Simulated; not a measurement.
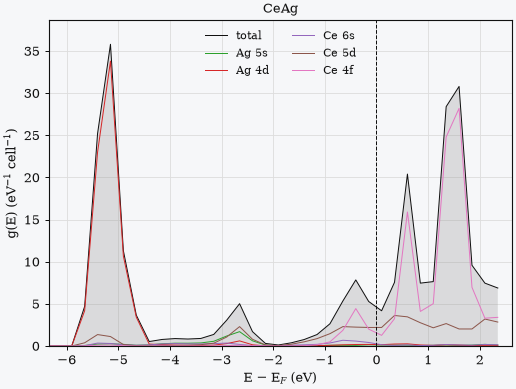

Describe the figure.

Density of states of CeAg, space group P4/mmm (No. 123), 4 atoms in the cell. Computed with an electronic-structure code: DFT with r2SCAN, PAW plane waves, spin-polarised, 5×6×5 k mesh, Fermi-Dirac smearing of 0.12 eV. Energies are counted from the Fermi level. The partial curves are projected on Löwdin-orthogonalised atomic shells.

It is a metal. The density of states at the Fermi level is about 4.7 per eV and cell (mean within 0.25 eV), or 1.2 per atom. By projected weight, the states within 0.3 eV of the Fermi level are Ce 5d (50 %) and Ce 4f (35 %). Over the range shown, the centre of the Ag 4d weight lies 5.0 eV below the Fermi level, and the shell is essentially full.

This magnetic state lies 4 meV an atom above the lowest one found.

Run time: the run behind this (4 atoms in its input) took 5.1 min on one thread (processor not recorded). The program was a development build.
